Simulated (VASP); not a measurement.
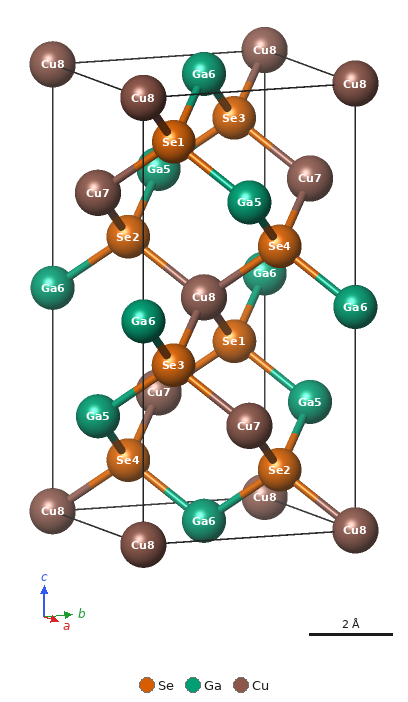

Figure 1. The structure as given in the input (ball-and-stick view of the cell 2 times as large as that of the calculation, set on its symmetry axes, seen slightly off an axis; atoms are numbered from 1 in the order of the input). An atom can appear more than once, as a periodic image.

GaCuSe2: band-structure run (part 1 of 3)

The run: band-structure run of GaCuSe2 (I-42d, 8 atoms in the cell). Method and program: Kohn-Sham DFT of a periodic cell, r2SCAN, spin-orbit coupling, VASP PAW PBE potentials, recommended, no spin polarisation (VASP 6.6.1).

The structure derives from an entry of the Crystallography Open Database.

**INCAR**
```
SYSTEM = GaCuSe2
PREC     = Accurate       ! precision mode
ENCUT    = 520            ! plane-wave cutoff, eV
EDIFF    = 1E-6           ! SCF threshold, eV
ISMEAR   = 0              ! smearing method
SIGMA    = 0.02           ! smearing width, eV
LREAL    = .FALSE.        ! projectors in reciprocal space
LASPH    = .TRUE.         ! aspherical terms in the spheres
NELM     = 60             ! most SCF steps
ALGO     = Normal         ! electronic algorithm
ISIF     = 2              ! what is computed and relaxed
LWAVE    = .FALSE.        ! write WAVECAR
LCHARG   = .FALSE.        ! write CHGCAR
MAGMOM   = 0 0 0 0 0 0 0 0 0 0 0 0 0 0 0 0 0 0 0 0 0 0 0 0 ! initial moments
LORBIT   = 11             ! projections on sites
LSORBIT  = .TRUE.         ! spin-orbit coupling
GGA_COMPAT= .FALSE.      
LMAXMIX  = 4              ! l up to which the mixer works
METAGGA  = R2SCAN         ! meta-GGA
LMIXTAU  = .TRUE.       
KPAR     = 4
```

**KPOINTS**
```
regular mesh
0
G
  6 6 6
  0 0 0
```

**KPOINTS_OPT**
```
path GXYSGZS1NPY1Z,XP
10
line-mode
reciprocal
 0.0000000000  0.0000000000  0.0000000000  G
 0.0000000000  0.0000000000  0.5000000000  X

 0.0000000000  0.0000000000  0.5000000000  X
-0.1298576533  0.1298576533  0.5000000000  Y

-0.1298576533  0.1298576533  0.5000000000  Y
-0.3149288266  0.3149288266  0.3149288266  S

-0.3149288266  0.3149288266  0.3149288266  S
 0.0000000000  0.0000000000  0.0000000000  G

 0.0000000000  0.0000000000  0.0000000000  G
 0.5000000000  0.5000000000 -0.5000000000  Z

 0.5000000000  0.5000000000 -0.5000000000  Z
 0.3149288266  0.6850711734 -0.3149288266  S1

 0.3149288266  0.6850711734 -0.3149288266  S1
 0.0000000000  0.5000000000  0.0000000000  N

 0.0000000000  0.5000000000  0.0000000000  N
 0.2500000000  0.2500000000  0.2500000000  P

 0.2500000000  0.2500000000  0.2500000000  P
 0.5000000000  0.5000000000 -0.1298576533  Y1

 0.5000000000  0.5000000000 -0.1298576533  Y1
 0.5000000000  0.5000000000 -0.5000000000  Z

 0.0000000000  0.0000000000  0.5000000000  X
 0.2500000000  0.2500000000  0.2500000000  P
```

**POSCAR**
```
GaCuSe2
1.0
   -2.8095500000      2.8095500000      5.5130000000
    2.8095500000     -2.8095500000      5.5130000000
    2.8095500000      2.8095500000     -5.5130000000
Se Ga Cu
4 2 2
Direct
    0.1256200000      0.6250000000      0.0006200000
    0.8750000000      0.8743800000      0.4993800000
    0.6243800000      0.1250000000      0.9993800000
    0.3750000000      0.3756200000      0.5006200000
    0.2500000000      0.7500000000      0.5000000000
    0.5000000000      0.5000000000      0.0000000000
    0.7500000000      0.2500000000      0.5000000000
    0.0000000000      0.0000000000      0.0000000000
```

Machine: 4 threads of Intel Xeon (Granite Rapids), 64 GiB of memory available, shared host.

Launch command:
```bash
cat potpaw_PBE.64/Se/POTCAR potpaw_PBE.64/Ga_d/POTCAR potpaw_PBE.64/Cu/POTCAR > POTCAR
mpirun -np 4 vasp_ncl > vasp.out
```

**OSZICAR**
```
N       E                     dE             d eps       ncg     rms          rms(c)
DAV:   1     0.775401853948E+03    0.77540E+03   -0.30317E+04  7478   0.230E+03
DAV:   2     0.855358860690E+02   -0.68987E+03   -0.66317E+03  7060   0.677E+02
DAV:   3    -0.953551724713E+02   -0.18089E+03   -0.17028E+03  8210   0.268E+02
DAV:   4    -0.117307335784E+03   -0.21952E+02   -0.21460E+02  9938   0.941E+01
DAV:   5    -0.118264982905E+03   -0.95765E+00   -0.94353E+00 10136   0.218E+01    0.122E+01
DAV:   6    -0.110229477487E+03    0.80355E+01   -0.34863E+01  9456   0.104E+02    0.951E+00
DAV:   7    -0.106337454521E+03    0.38920E+01   -0.78647E+00 10008   0.702E+01    0.468E+00
DAV:   8    -0.106556117146E+03   -0.21866E+00   -0.50493E+00 11000   0.323E+01    0.323E+00
DAV:   9    -0.106141302795E+03    0.41481E+00   -0.70559E-01 10858   0.129E+01    0.956E-01
DAV:  10    -0.106415094252E+03   -0.27379E+00   -0.36954E-01  8800   0.406E+00    0.757E-01
DAV:  11    -0.106475229288E+03   -0.60135E-01   -0.13040E-01  9808   0.381E+00    0.172E-01
DAV:  12    -0.106479764251E+03   -0.45350E-02   -0.20757E-02  9536   0.115E+00    0.124E-01
DAV:  13    -0.106480387472E+03   -0.62322E-03   -0.22894E-03  8722   0.394E-01    0.110E-01
DAV:  14    -0.106482009393E+03   -0.16219E-02   -0.33513E-03 10044   0.720E-01    0.300E-02
DAV:  15    -0.106482089637E+03   -0.80244E-04   -0.59890E-04 11092   0.249E-01    0.313E-02
DAV:  16    -0.106482151329E+03   -0.61692E-04   -0.35321E-04 10068   0.276E-01    0.107E-02
DAV:  17    -0.106482177481E+03   -0.26152E-04   -0.77525E-05  9784   0.101E-01    0.960E-03
DAV:  18    -0.106482178235E+03   -0.75335E-06   -0.36166E-06  7896   0.233E-02
   1 F= -.10648218E+03 E0= -.10648218E+03  d E =-.393900E-24  mag=    -0.0000     0.0000    -0.0000
       N       E                     dE             ncg
DAV:   1     0.248634084003E+05   -0.23656E+05     7520
DAV:   2    -0.363615259592E+04   -0.28500E+05     7068
DAV:   3    -0.110848937086E+05   -0.74487E+04     8018
DAV:   4    -0.119422474899E+05   -0.85735E+03     9872
DAV:   5    -0.119763104379E+05   -0.34063E+02    10032
DAV:   6    -0.119774824535E+05   -0.11720E+01    10704
DAV:   7    -0.119775276171E+05   -0.45164E-01    10992
DAV:   8    -0.119775304242E+05   -0.28071E-02    10832
DAV:   9    -0.119775306005E+05   -0.17631E-03     9248
DAV:  10    -0.119775306136E+05   -0.13082E-04     6288
DAV:  11    -0.119775306148E+05   -0.12015E-05     5488
DAV:  12    -0.119775306151E+05   -0.25556E-06     5184
       N       E                     dE             ncg
DAV:   1     0.249424818161E+05   -0.25632E+05     7484
DAV:   2    -0.364534471262E+04   -0.28588E+05     7076
DAV:   3    -0.111131904162E+05   -0.74678E+04     8014
DAV:   4    -0.119724636847E+05   -0.85927E+03     9800
DAV:   5    -0.120062068481E+05   -0.33743E+02    10024
DAV:   6    -0.120073596015E+05   -0.11528E+01    10632
DAV:   7    -0.120074064192E+05   -0.46818E-01    10922
DAV:   8    -0.120074094666E+05   -0.30473E-02    10760
DAV:   9    -0.120074096541E+05   -0.18752E-03     9136
DAV:  10    -0.120074096684E+05   -0.14300E-04     6176
DAV:  11    -0.120074096698E+05   -0.13903E-05     5472
DAV:  12    -0.120074096701E+05   -0.30134E-06     5032
       N       E                     dE             ncg
DAV:   1     0.375250530315E+05   -0.29131E+05     5178
DAV:   2     0.181568514008E+05   -0.19368E+05     4816
DAV:   3     0.130209322888E+05   -0.51359E+04     5534
DAV:   4     0.124288741393E+05   -0.59206E+03     6744
DAV:   5     0.124060309310E+05   -0.22843E+02     6816
DAV:   6     0.124052257806E+05   -0.80515E+00     7250
DAV:   7     0.124051916737E+05   -0.34107E-01     7480
DAV:   8     0.124051895159E+05   -0.21577E-02     7266
DAV:   9     0.124051893811E+05   -0.13481E-03     6256
DAV:  10     0.124051893713E+05   -0.98751E-05     4226
DAV:  11     0.124051893704E+05   -0.89869E-06     3728
```

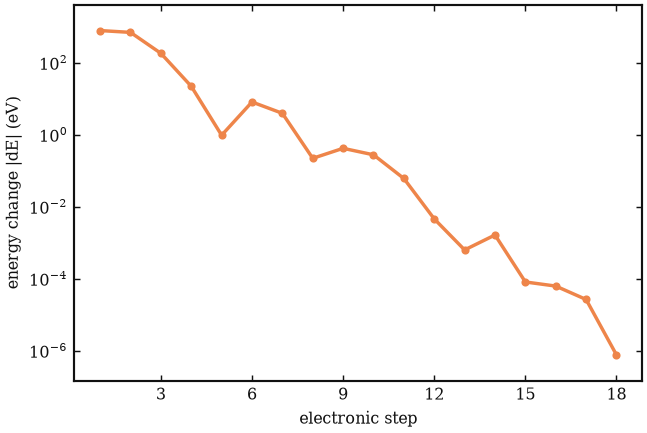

Figure 2. Convergence of the self-consistent field: energy change |dE| against the electronic step. It takes 18 electronic steps. The density is held fixed in the first few steps, and dE rises again when its update begins.

**Parts of OUTCAR**
```
SYSTEM = GaCuSe2
   PREC = Accurate
   ENCUT = 520
   EDIFF = 1E-6
   ISMEAR = 0
   LREAL = .FALSE.
   LASPH = .TRUE.
   NELM = 60
   ISIF = 2
   LORBIT = 11
   LSORBIT = .TRUE.
   METAGGA = R2SCAN

 ion  position               nearest neighbor table
   1  0.126  0.625  0.001-   6 2.42   5 2.42   8 2.42   7 2.42
   2  0.875  0.874  0.499-   6 2.42   5 2.42   8 2.42   7 2.42
   3  0.624  0.125  0.999-   5 2.42   6 2.42   7 2.42   8 2.42
   4  0.375  0.376  0.501-   5 2.42   6 2.42   7 2.42   8 2.42
   5  0.250  0.750  0.500-   3 2.42   4 2.42   1 2.42   2 2.42
   6  0.500  0.500  0.000-   1 2.42   2 2.42   4 2.42   3 2.42
   7  0.750  0.250  0.500-   2 2.42   4 2.42   3 2.42   1 2.42
   8  0.000  0.000  0.000-   1 2.42   3 2.42   2 2.42   4 2.42

  LATTYP: Found a body centered tetragonal cell.
 ALAT       =     5.6191000000
 C/A-ratio  =     1.9622359453

  Lattice vectors:

 A1 = (  -2.8095500000,   2.8095500000,   5.5130000000)
 A2 = (   2.8095500000,  -2.8095500000,   5.5130000000)
 A3 = (   2.8095500000,   2.8095500000,  -5.5130000000)

Analysis of symmetry for initial positions (statically):
=====================================================================
 Subroutine PRICEL returns:
 Original cell was already a primitive cell.

 Routine SETGRP: Setting up the symmetry group for a
 body centered tetragonal supercell.

 Subroutine GETGRP returns: Found  8 space group operations
 (whereof  4 operations were pure point group operations)
 out of a pool of 16 trial point group operations.

The static configuration has the point symmetry S_4 .
 The point group associated with its full space group is D_2d.

Analysis of symmetry for dynamics (positions and initial velocities):
=====================================================================
 Subroutine PRICEL returns:
 Original cell was already a primitive cell.

 Routine SETGRP: Setting up the symmetry group for a
 body centered tetragonal supercell.

 Subroutine GETGRP returns: Found  8 space group operations
 (whereof  4 operations were pure point group operations)
 out of a pool of 16 trial point group operations.

The dynamic configuration has the point symmetry S_4 .
 The point group associated with its full space group is D_2d.

Analysis of structural, dynamic, and magnetic symmetry:
=====================================================================
 Subroutine PRICEL returns:
 Original cell was already a primitive cell.

 Routine SETGRP: Setting up the symmetry group for a
 body centered tetragonal supercell.

 Subroutine GETGRP returns: Found  8 space group operations
 (whereof  4 operations were pure point group operations)
 out of a pool of 16 trial point group operations.

The overall configuration has the point symmetry S_4 .
 The point group associated with its full space group is D_2d.

 Subroutine INISYM returns: Found  8 space group operations
 (whereof  4 operations are pure point group operations),
 and found     1 'primitive' translations

----------------------------------------------------------------------------------------

                                     Primitive cell

  volume of cell :     174.0690

  direct lattice vectors                    reciprocal lattice vectors
    -2.809550000  2.809550000  5.513000000     0.000000000  0.177964443  0.090694722
     2.809550000 -2.809550000  5.513000000     0.177964443  0.000000000  0.090694722
     2.809550000  2.809550000 -5.513000000     0.177964443  0.177964443  0.000000000

  length of vectors
     6.795609715  6.795609715  6.795609715     0.199742022  0.199742022  0.251679728

  position of ions in fractional coordinates (direct lattice)
     0.125620000  0.625000000  0.000620000
     0.875000000  0.874380000  0.499380000
     0.624380000  0.125000000  0.999380000
     0.375000000  0.375620000  0.500620000
     0.250000000  0.750000000  0.500000000
     0.500000000  0.500000000  0.000000000
     0.750000000  0.250000000  0.500000000
     0.000000000  0.000000000  0.000000000

  ion indices of the primitive-cell ions
   primitive index   ion index
                 1           1
                 2           2
                 3           3
                 4           4
                 5           5
                 6           6
                 7           7
                 8           8

----------------------------------------------------------------------------------------

 KPOINTS: regular mesh

Automatic generation of k-mesh.
 Grid dimensions read from file:
 generate k-points for:    6    6    6

 Generating k-lattice:

  Cartesian coordinates                     Fractional coordinates (reciprocal lattice)
     0.000000000  0.029660740  0.015115787     0.166666667  0.000000000  0.000000000
     0.029660740  0.000000000  0.015115787     0.000000000  0.166666667  0.000000000
     0.029660740  0.029660740  0.000000000     0.000000000  0.000000000  0.166666667

  Length of vectors
     0.033290337  0.033290337  0.041946621

  Shift w.r.t. Gamma in fractional coordinates (k-lattice)
     0.000000000  0.000000000  0.000000000

 Subroutine IBZKPT returns following result:
 ===========================================

 Found     41 irreducible k-points:

 Following reciprocal coordinates:
            Coordinates               Weight
  0.000000  0.000000  0.000000      1.000000
  0.166667 -0.000000  0.000000      8.000000
  0.333333 -0.000000  0.000000      8.000000
  0.500000 -0.000000  0.000000      4.000000
  0.166667  0.166667  0.000000      4.000000
 -0.166667 -0.166667 -0.000000      4.000000
  0.333333  0.166667  0.000000      8.000000
 -0.333333 -0.166667 -0.000000      8.000000
  0.500000  0.166667  0.000000      8.000000
  0.500000 -0.166667  0.000000      8.000000
 -0.333333  0.166667 -0.000000      8.000000
  0.333333 -0.166667  0.000000      8.000000
 -0.166667  0.166667  0.000000      4.000000
  0.333333  0.333333  0.000000      4.000000
 -0.333333 -0.333333 -0.000000      4.000000
  0.500000  0.333333 -0.000000      8.000000
  0.500000 -0.333333  0.000000      8.000000
 -0.333333  0.333333  0.000000      4.000000
  0.500000  0.500000  0.000000      2.000000
  0.166667  0.166667  0.166667      4.000000
 -0.166667 -0.166667 -0.166667      4.000000
  0.333333  0.166667  0.166667      4.000000
 -0.333333 -0.166667 -0.166667      4.000000
 -0.166667  0.166667  0.166667      4.000000
 [... further k-points ...]
   k-points           NKPTS =     41   k-points in BZ     NKDIM =     41   number of bands    NBANDS=     86
   number of dos      NEDOS =    301   number of ions     NIONS =      8
   total plane-waves  NPLWV = 157464
   dimension x,y,z NGX =    54 NGY =   54 NGZ =   54
   dimension x,y,z NGXF=   108 NGYF=  108 NGZF=  108
   ions per type =               4   2   2
   NGX,Y,Z   is equivalent  to a cutoff of  13.21, 13.21, 13.21 a.u.
   NGXF,Y,Z  is equivalent  to a cutoff of  26.42, 26.42, 26.42 a.u.
 SYSTEM =  GaCuSe2
   PREC   = accura    normal or accurate (medium, high low for compatibility)
   ISTART =      0    job   : 0-new  1-cont  2-samecut
   ICHARG =      2    charge: 1-file 2-atom 10-const
   ISPIN  =      1    spin polarized calculation?
   LNONCOLLINEAR =      T non collinear calculations
   LSORBIT =      T    spin-orbit coupling
   LASPH  =      T    aspherical Exc in radial PAW
   ENCUT  =  520.0 eV  38.22 Ry    6.18 a.u.  12.64 12.64 12.64*2*pi/ulx,y,z
   NELM   =     60;   NELMIN=  2; NELMDL= -5     # of ELM steps
   EDIFF  = 0.1E-05   stopping-criterion for ELM
   LREAL  =      F    real-space projection
   EDIFFG = 0.1E-04   stopping-criterion for IOM
   NSW    =      0    number of steps for IOM
   IBRION =     -1    ionic relax: 0-MD 1-quasi-New 2-CG
   NFREE  =      0    steps in history (QN), initial steepest desc. (CG)
   ISIF   =      2    stress and relaxation
   ISYM   =      2    0-nonsym 1-usesym 2-fastsym
   POTIM  = 0.5000    time-step for ionic-motion
   TEBEG  =    0.0;   TEEND  =   0.0 temperature during run
   PSTRESS=    0.0 pullay stress
   NELECT =      72.0000    total number of electrons
   NUPDOWN=      -1.0000    fix difference up-down
   EMIN   =  10.00;   EMAX   =-10.00  energy-range for DOS
   EFERMI =   0.00;   METHOD = LEGACY
   ISMEAR =     0;   SIGMA  =   0.02  broadening in eV -4-tet -1-fermi 0-gaus
   EFERMI_NEDOS =   21; number of points for ismear=-14 and -15
   IALGO  =     38    algorithm
   IMIX   =      4    mixing-type and parameters
     AMIX     =   0.40;   BMIX     =  1.00
     AMIX_MAG =   1.60;   BMIX_MAG =  1.00
  volume/ion in A,a.u.               =      21.76       146.83
  Fermi-wavevector in a.u.,A,eV,Ry     =   1.219772  2.305034 20.243327  1.487843
  Thomas-Fermi vector in A             =   2.355012
   LORBIT       =     11    0 simple, 1 ext, 2 COOP (PROOUT), +10 PAW based schemes
   METAGGA = R2SCAN    functional components
   LHFCALC =     F    Hartree Fock is set to
   AEXX    =    0.0000 exact exchange contribution
   IVDW    =     0    specifies the selected vdW correction
   LEPSILON=     F    determine dielectric tensor
   LRPA    =     F    only Hartree local field effects (RPA)
 Gauss-broadening in eV      SIGMA  =   0.02
  energy-cutoff  :      520.00
  volume of cell :      174.07
 maximum number of plane-waves:      9450
 NGX is ok and might be reduce to    54
   NGX = 25   NGY = 25   NGZ = 25

 number of electron      72.0000027 magnetization       0.0000000     -0.0000000      0.0000000

 number of electron      72.0000027 magnetization       0.0000000      0.0000000      0.0000000

 number of electron      72.0000027 magnetization      -0.0000000     -0.0000000      0.0000000
```
